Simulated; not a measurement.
## C2H9BO2: molecular dynamics (part 1 of 2)

C2H9BO2, computed with RKS PBE-d4/6-31G*.

The geometry comes from this level: PBE0-D4/def2-TZVP.

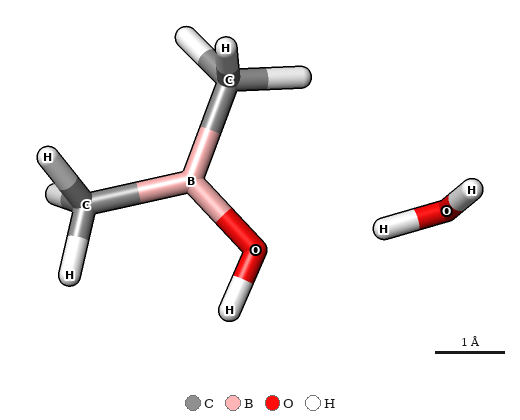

The structure as given in the input (stick view, seen on its broad side). Sticks are drawn by distance; a stretched bond gets none, so the picture shows separate pieces. Bond lengths as drawn: B–C 1.57 Å, B–O 1.37 Å, C–H 1.09 to 1.10 Å and H–O 0.96 to 0.97 Å.

**The input**
```yaml
crystal:
  periodic: [false, false, false]
  atoms:
    - {symbol: C, position_ang: [-1.141756, 1.568041, 0.809204]}
    - {symbol: B, position_ang: [-0.287751, 0.376767, 0.242975]}
    - {symbol: C, position_ang: [1.229560, 0.182211, 0.575435]}
    - {symbol: O, position_ang: [-0.860847, -0.560315, -0.578979]}
    - {symbol: O, position_ang: [0.836644, -2.375763, -2.088878]}
    - {symbol: H, position_ang: [-0.939124, 1.736374, 1.870709]}
    - {symbol: H, position_ang: [-2.222648, 1.459268, 0.679932]}
    - {symbol: H, position_ang: [-0.842590, 2.492659, 0.300970]}
    - {symbol: H, position_ang: [1.763646, 1.133742, 0.638711]}
    - {symbol: H, position_ang: [1.742424, -0.470440, -0.133823]}
    - {symbol: H, position_ang: [1.316039, -0.276455, 1.568843]}
    - {symbol: H, position_ang: [-1.795610, -0.409056, -0.741150]}
    - {symbol: H, position_ang: [0.218331, -1.784518, -1.638325]}
    - {symbol: H, position_ang: [0.970580, -3.101714, -1.476824]}
basis:
  gaussian: {orbitals: "6-31G*"}
hamiltonian: {xc: {name: PBE}, dispersion: d4}
md: {timestep: 0.5 fs, n_steps: 20, ensemble: nvt_langevin, temperature: 500, initial_velocities: maxwell_boltzmann, friction: 0.01, seed: 268}
```

Machine: 4 threads of Arm Neoverse V1, 23 GiB of memory available, shared host.

Run as:
```bash
dft run in.yaml --threads 4 --pin off --events-out ev --progress --plain --max-ram 10444MiB
```

**Output**
```
Functional definition: PBE
  name "PBE"
  cite "Perdew, Burke & Ernzerhof, Phys. Rev. Lett. 77, 3865 (1996) doi:10.1103/PhysRevLett.77.3865"
  parent pbe
  parameter kappa = 0.804
  parameter beta = 0.06672455060314922
  exchange = pbe_x(kappa = kappa, mu = beta*pi^2/3)
  correlation = pbe_c(beta = beta)
1157 factors; their error is unknown
mean field evaluation 1: about -6967.6223 eV, gradient 9.0e1 eV
mean field evaluation 2: about -6944.8272 eV, gradient 1.4e2 eV
mean field evaluation 4: about -6983.6807 eV, gradient 6.8e0 eV
mean field evaluation 8: about -6983.7731 eV, gradient 3.7e-1 eV
mean field evaluation 16: about -6983.7073 eV, gradient 3.2e-4 eV
mean field -6983.70729184 eV, -256.6465092483 hartree, gradient 2.2e-5 eV, S^2 0.000000; 0 other end points of the search recorded, 0 dependent functions left out
the calculation of the forces begins
reference -6983.70731712 eV, -256.6465101775 hartree; 21, 21 occupied and 72, 72 virtual orbitals, 1157 factors
md step     0: t =     0.00 fs  T =   464.3 K  F+E_penalty+E_count = -6983.90462221 eV  E_kin = 0.840190 eV  (28 SCF iters)
these checks for a lower state are left out or cut short: starts, cluster_reference, orbital_swaps, neighbouring_geometries, increment
1157 factors; their error is unknown
mean field -6983.66487948 eV, -256.6449506227 hartree, gradient 1.3e-5 eV, S^2 0.000000; 0 other end points of the search recorded, 0 dependent functions left out
[... from here on the field's lines of each further geometry are left out, up to the last ...]
md step     1: t =     0.50 fs  T =   444.1 K  F+E_penalty+E_count = -6983.86232927 eV  E_kin = 0.803706 eV  (30 SCF iters, 3 dispersion substeps)
md step     2: t =     1.00 fs  T =   380.0 K  F+E_penalty+E_count = -6983.76200547 eV  E_kin = 0.687733 eV  (30 SCF iters, 3 dispersion substeps)
md step     3: t =     1.50 fs  T =   315.6 K  F+E_penalty+E_count = -6983.64320999 eV  E_kin = 0.571196 eV  (30 SCF iters, 3 dispersion substeps)
md step     4: t =     2.00 fs  T =   272.9 K  F+E_penalty+E_count = -6983.55203946 eV  E_kin = 0.493847 eV  (30 SCF iters, 3 dispersion substeps)
md step     5: t =     2.50 fs  T =   257.3 K  F+E_penalty+E_count = -6983.52358558 eV  E_kin = 0.465647 eV  (31 SCF iters, 3 dispersion substeps)
md step     6: t =     3.00 fs  T =   257.8 K  F+E_penalty+E_count = -6983.56696882 eV  E_kin = 0.466588 eV  (31 SCF iters, 3 dispersion substeps)
md step     7: t =     3.50 fs  T =   312.8 K  F+E_penalty+E_count = -6983.64296529 eV  E_kin = 0.566001 eV  (31 SCF iters, 3 dispersion substeps)
md step     8: t =     4.00 fs  T =   373.3 K  F+E_penalty+E_count = -6983.70601769 eV  E_kin = 0.675589 eV  (31 SCF iters, 3 dispersion substeps)
md step     9: t =     4.50 fs  T =   374.7 K  F+E_penalty+E_count = -6983.73209038 eV  E_kin = 0.678062 eV  (31 SCF iters, 3 dispersion substeps)
md step    10: t =     5.00 fs  T =   384.3 K  F+E_penalty+E_count = -6983.72073167 eV  E_kin = 0.695428 eV  (31 SCF iters, 3 dispersion substeps)
md step    11: t =     5.50 fs  T =   367.1 K  F+E_penalty+E_count = -6983.67850698 eV  E_kin = 0.664365 eV  (29 SCF iters, 3 dispersion substeps)
md step    12: t =     6.00 fs  T =   336.5 K  F+E_penalty+E_count = -6983.61781114 eV  E_kin = 0.608911 eV  (30 SCF iters, 3 dispersion substeps)
md step    13: t =     6.50 fs  T =   295.2 K  F+E_penalty+E_count = -6983.55179165 eV  E_kin = 0.534180 eV  (30 SCF iters, 3 dispersion substeps)
md step    14: t =     7.00 fs  T =   260.1 K  F+E_penalty+E_count = -6983.49031764 eV  E_kin = 0.470688 eV  (31 SCF iters, 3 dispersion substeps)
md step    15: t =     7.50 fs  T =   244.3 K  F+E_penalty+E_count = -6983.43862151 eV  E_kin = 0.442083 eV  (32 SCF iters, 3 dispersion substeps)
md step    16: t =     8.00 fs  T =   222.0 K  F+E_penalty+E_count = -6983.40609597 eV  E_kin = 0.401679 eV  (32 SCF iters, 3 dispersion substeps)
md step    17: t =     8.50 fs  T =   243.9 K  F+E_penalty+E_count = -6983.40733646 eV  E_kin = 0.441380 eV  (31 SCF iters, 3 dispersion substeps)
md step    18: t =     9.00 fs  T =   256.3 K  F+E_penalty+E_count = -6983.45128266 eV  E_kin = 0.463791 eV  (29 SCF iters, 3 dispersion substeps)
md step    19: t =     9.50 fs  T =   301.6 K  F+E_penalty+E_count = -6983.53125596 eV  E_kin = 0.545849 eV  (31 SCF iters, 3 dispersion substeps)
the calculation of the forces begins
reference -6983.43121395 eV, -256.6363635728 hartree; 21, 21 occupied and 72, 72 virtual orbitals, 1157 factors
1157 factors; their error is unknown
mean field evaluation 192: about -6983.4312 eV, gradient 5.2e-2 eV
mean field -6983.43118867 eV, -256.6363626438 hartree, gradient 1.6e-5 eV, S^2 0.000000; 1 other end points of the search recorded, 0 dependent functions left out
the calculation of the forces begins
reference -6983.43121395 eV, -256.6363635728 hartree; 21, 21 occupied and 72, 72 virtual orbitals, 1157 factors
md step    20: t =    10.00 fs  T =   353.8 K  F+E_penalty+E_count = -6983.62935464 eV  E_kin = 0.640246 eV  (29 SCF iters, 3 dispersion substeps)
```

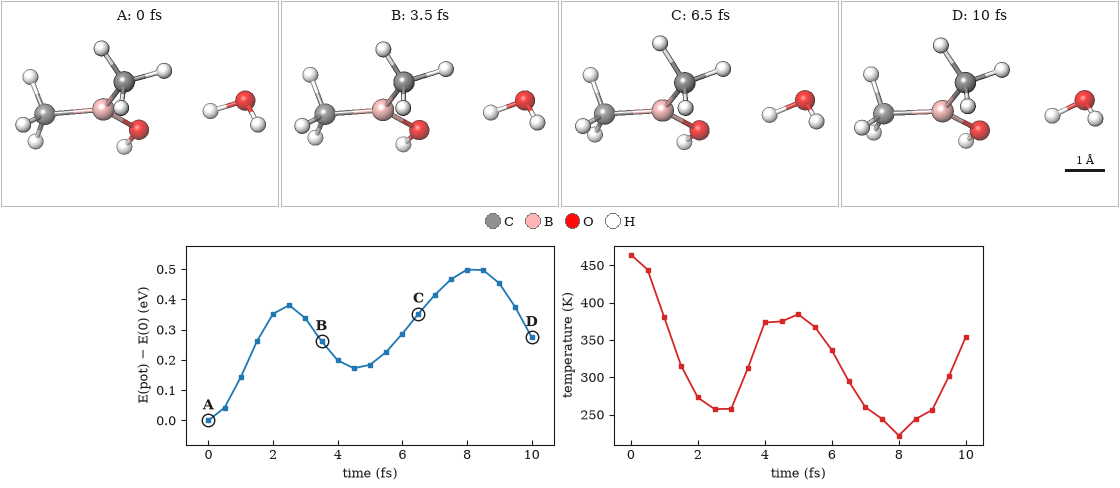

Frames of the molecular dynamics (ball-and-stick, seen at an oblique angle) above the curves, on which the letters mark them. The trajectory kept here has 21 frames over 10 fs. The temperature starts at 464 K, ranges from 222 to 464 K and averages 297 K over the second half. The potential energy ends 0.275 eV above its first value. After an unweighted best fit of the last frame on the first, the root-mean-square displacement is 0.15 Å, and H10 has moved furthest (0.25 Å).

```
Total energy: -6983.62937992 eV, -256.6436460379 hartree
Atom 0 at    -1.113900     1.583761     0.848991 Å, force     0.956594    -0.432569    -0.602861 eV/Å
Atom 1 at    -0.296735     0.343199     0.303902 Å, force    -0.420336     0.059645    -0.212174 eV/Å
Atom 2 at     1.222799     0.111686     0.541586 Å, force     0.753688     2.518063     1.264940 eV/Å
Atom 3 at    -0.850868    -0.591465    -0.561358 Å, force     0.472316    -0.025216     0.127506 eV/Å
Atom 4 at     0.805883    -2.347982    -2.125799 Å, force     0.700115    -0.238349    -0.927473 eV/Å
Atom 5 at    -1.000862     1.686362     1.917819 Å, force    -0.114127    -0.002465     0.855818 eV/Å
Atom 6 at    -2.140818     1.647083     0.551721 Å, force    -1.183235    -0.064455    -0.080965 eV/Å
Atom 7 at    -0.630867     2.474278     0.444470 Å, force     0.296819     0.482715    -0.221364 eV/Å
Atom 8 at     1.783243     1.161986     0.561728 Å, force    -0.891835    -1.923584     0.254758 eV/Å
Atom 9 at     1.576038    -0.402744    -0.314179 Å, force     0.812161    -1.058996    -1.074101 eV/Å
Atom 10 at     1.451778    -0.452339     1.473943 Å, force     0.112188     0.255331    -0.275161 eV/Å
Atom 11 at    -1.721768    -0.329474    -0.873593 Å, force    -0.861466     0.110012    -0.061062 eV/Å
Atom 12 at     0.132897    -1.889272    -1.627752 Å, force    -1.063415     0.949780     0.556676 eV/Å
Atom 13 at     1.105927    -2.980975    -1.467777 Å, force     0.430533    -0.629911     0.395464 eV/Å
Dipole moment:    -0.412684     0.223387     0.446748 e Å
```

**Trajectory as extended XYZ (Å, eV, eV/Å), 21 frames, from step=0 to step=20**
```
14
Properties=species:S:1:pos:R:3:forces:R:3 step=0 time_fs=0.0 energy=-6983.90462 temperature=464.3
C    -1.1418    1.5680    0.8092    0.0402  -0.0798  -0.0424
B    -0.2878    0.3768    0.2430    0.0331   0.1807   0.1293
C     1.2296    0.1822    0.5754   -0.0769  -0.0182  -0.0496
O    -0.8608   -0.5603   -0.5790    0.6555  -0.5941  -0.2158
O     0.8366   -2.3758   -2.0889    0.4842   0.2355  -0.9832
H    -0.9391    1.7364    1.8707    0.0532   0.0624   0.3508
H    -2.2226    1.4593    0.6799   -0.3803  -0.0117  -0.0301
H    -0.8426    2.4927    0.3010    0.0836   0.3060  -0.1508
H     1.7636    1.1337    0.6387    0.1842   0.3114   0.0176
H     1.7424   -0.4704   -0.1338    0.1374  -0.2670  -0.2689
H     1.3160   -0.2765    1.5688    0.0504  -0.1422   0.3143
H    -1.7956   -0.4091   -0.7411   -0.7988   0.1940  -0.0993
H     0.2183   -1.7845   -1.6383   -0.4997   0.3702   0.4253
H     0.9706   -3.1017   -1.4768    0.0339  -0.5470   0.6028
14
Properties=species:S:1:pos:R:3:forces:R:3 step=1 time_fs=0.5 energy=-6983.86233 temperature=444.1
C    -1.1397    1.5662    0.8110    0.1427   0.2838   0.2432
B    -0.2877    0.3769    0.2458   -0.0012   0.0668   0.0573
C     1.2285    0.1825    0.5757   -0.4409  -1.3887  -0.6006
O    -0.8602   -0.5613   -0.5775    0.4703  -0.5185  -0.2327
O     0.8341   -2.3729   -2.0907    0.7927   0.0028  -1.3043
H    -0.9339    1.7329    1.8878   -0.0862  -0.0056  -0.1252
H    -2.2212    1.4723    0.6654   -0.3387  -0.0361   0.0393
H    -0.8323    2.4985    0.3038    0.0524   0.0891  -0.0108
H     1.7423    1.1053    0.6260    0.8450   1.4607   0.1363
H     1.7423   -0.4731   -0.1563   -0.1297   0.0181   0.1132
H     1.3182   -0.2842    1.5614    0.0878  -0.1841   0.3947
H    -1.7948   -0.3987   -0.7505   -0.6237   0.1540  -0.0611
H     0.2166   -1.7909   -1.6483   -0.8233   0.6733   0.6734
H     0.9807   -3.0929   -1.4780    0.0528  -0.6155   0.6771
14
Properties=species:S:1:pos:R:3:forces:R:3 step=2 time_fs=1.0 energy=-6983.76200 temperature=380.0
C    -1.1375    1.5642    0.8126    0.1654   0.6179   0.4669
B    -0.2880    0.3769    0.2485   -0.0026  -0.0435  -0.0062
C     1.2278    0.1828    0.5760   -0.9048  -2.8137  -1.0808
O    -0.8594   -0.5625   -0.5762    0.2230  -0.4230  -0.2632
O     0.8314   -2.3702   -2.0926    1.0440  -0.2138  -1.5259
H    -0.9282    1.7303    1.9038   -0.2182  -0.0661  -0.5410
H    -2.2211    1.4840    0.6495   -0.2315  -0.0499   0.1244
H    -0.8217    2.5041    0.3063    0.0191  -0.1145   0.1141
H     1.7237    1.0804    0.6141    1.5424   2.6860   0.2335
H     1.7412   -0.4758   -0.1787   -0.3525   0.2641   0.4620
H     1.3202   -0.2920    1.5545    0.1273  -0.2132   0.4543
H    -1.7950   -0.3869   -0.7597   -0.3937   0.0942  -0.0108
H     0.2132   -1.7960   -1.6565   -1.0772   0.8996   0.8679
H     0.9910   -3.0850   -1.4782    0.0593  -0.6241   0.7049
14
Properties=species:S:1:pos:R:3:forces:R:3 step=3 time_fs=1.5 energy=-6983.64321 temperature=315.6
C    -1.1349    1.5627    0.8142    0.1361   0.9155   0.6251
B    -0.2884    0.3766    0.2511    0.0159  -0.1456  -0.0633
C     1.2273    0.1825    0.5761   -1.3275  -4.0322  -1.4270
O    -0.8587   -0.5639   -0.5752   -0.0437  -0.3121  -0.2941
O     0.8289   -2.3676   -2.0947    1.1846  -0.3871  -1.5809
H    -0.9228    1.7277    1.9184   -0.3329  -0.1133  -0.8879
H    -2.2214    1.4956    0.6336   -0.0911  -0.0610   0.2149
H    -0.8109    2.5095    0.3086   -0.0141  -0.3043   0.2280
H     1.7095    1.0621    0.6018    2.1321   3.7281   0.3000
H     1.7390   -0.4781   -0.1998   -0.5194   0.4502   0.7486
H     1.3230   -0.3010    1.5489    0.1653  -0.2087   0.4680
H    -1.7957   -0.3748   -0.7672   -0.1506   0.0212   0.0413
H     0.2081   -1.7998   -1.6613   -1.2048   1.0048   0.9664
H     1.0012   -3.0784   -1.4769    0.0503  -0.5554   0.6610
14
Properties=species:S:1:pos:R:3:forces:R:3 step=4 time_fs=2.0 energy=-6983.55204 temperature=272.9
C    -1.1320    1.5616    0.8160    0.0472   1.1722   0.7126
B    -0.2891    0.3760    0.2540    0.0383  -0.2310  -0.1132
C     1.2266    0.1813    0.5761   -1.5402  -4.7884  -1.6529
O    -0.8580   -0.5652   -0.5743   -0.3541  -0.1872  -0.3362
O     0.8267   -2.3651   -2.0969    1.2116  -0.5255  -1.4504
H    -0.9186    1.7258    1.9311   -0.4234  -0.1474  -1.1575
H    -2.2226    1.5071    0.6185    0.0855  -0.0712   0.3075
H    -0.7999    2.5147    0.3106   -0.0466  -0.4762   0.3296
H     1.7004    1.0523    0.5900    2.4710   4.3258   0.3335
H     1.7356   -0.4794   -0.2198   -0.6428   0.5869   0.9847
H     1.3265   -0.3108    1.5443    0.2008  -0.1784   0.4438
H    -1.7975   -0.3623   -0.7741    0.1304  -0.0677   0.1028
H     0.2010   -1.8024   -1.6627   -1.1910   0.9778   0.9667
H     1.0114   -3.0740   -1.4744    0.0134  -0.3896   0.5290
14
Properties=species:S:1:pos:R:3:forces:R:3 step=5 time_fs=2.5 energy=-6983.52359 temperature=257.3
C    -1.1290    1.5613    0.8179   -0.0745   1.3610   0.7256
B    -0.2899    0.3752    0.2569    0.0584  -0.2822  -0.1432
C     1.2257    0.1793    0.5758   -1.4469  -4.8719  -1.7817
O    -0.8570   -0.5665   -0.5733   -0.7009  -0.0598  -0.4000
O     0.8248   -2.3625   -2.0992    1.1270  -0.6123  -1.1580
H    -0.9166    1.7246    1.9410   -0.4871  -0.1691  -1.3377
H    -2.2238    1.5185    0.6031    0.2665  -0.0820   0.3995
H    -0.7886    2.5184    0.3125   -0.0713  -0.6060   0.4083
H     1.6978    1.0522    0.5795    2.4572   4.2842   0.3451
H     1.7303   -0.4794   -0.2376   -0.7156   0.6697   1.1601
H     1.3304   -0.3205    1.5407    0.2331  -0.1383   0.4029
H    -1.7999   -0.3500   -0.7818    0.4428  -0.1692   0.1771
H     0.1914   -1.8044   -1.6615   -1.0439   0.8351   0.8710
H     1.0210   -3.0710   -1.4701   -0.0447  -0.1596   0.3310
14
Properties=species:S:1:pos:R:3:forces:R:3 step=6 time_fs=3.0 energy=-6983.56697 temperature=257.8
C    -1.1265    1.5614    0.8199   -0.1825   1.4680   0.6822
B    -0.2905    0.3740    0.2600    0.0536  -0.3086  -0.1725
C     1.2245    0.1763    0.5752   -1.0170  -4.2229  -1.8443
O    -0.8563   -0.5679   -0.5723   -0.9802   0.0563  -0.4530
O     0.8234   -2.3603   -2.1018    0.9148  -0.6202  -0.7184
H    -0.9167    1.7225    1.9475   -0.5270  -0.1741  -1.4255
H    -2.2240    1.5300    0.5885    0.4064  -0.0994   0.4813
H    -0.7784    2.5205    0.3154   -0.0789  -0.6809   0.4572
H     1.7017    1.0627    0.5706    2.0679   3.5578   0.3554
H     1.7238   -0.4775   -0.2527   -0.7428   0.6974   1.2694
H     1.3349   -0.3295    1.5374    0.2627  -0.0994   0.3630
H    -1.8017   -0.3393   -0.7892    0.6948  -0.2587   0.2436
H     0.1793   -1.8050   -1.6581   -0.7530   0.5765   0.6728
H     1.0299   -3.0687   -1.4639   -0.1187   0.1082   0.0886
```
